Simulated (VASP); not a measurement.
# Vibrational modes of TaAs

TaAs (space group I4₁md, No. 109), a = 3.411 Å and c = 11.539 Å. Drawn are three of the zone-centre modes. The arrows give direction and relative size of each atom's displacement. Modes computed with LDA in VASP (10 × 10 × 10 k-points), at the computed lattice constants.

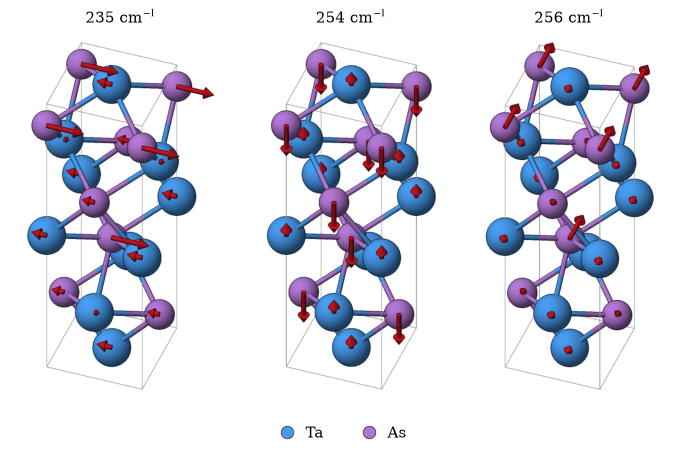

- The mode at 235 cm⁻¹ is twofold, so the motion can also point elsewhere; in it As has 71 % of the kinetic energy.
- The mode at 254 cm⁻¹: As has 71 % of the kinetic energy.
- The mode at 256 cm⁻¹ is twofold, so the motion can also point elsewhere; in it As has 78 % of the kinetic energy.

Cost of the run (VASP, DFPT phonons, LDA, TaAs, 4 atoms, k-mesh 10×10×10, cutoff 450 eV): 2.8 min of wall time on 16 MPI ranks of Intel Xeon Platinum 8488C (Sapphire Rapids), shared host.
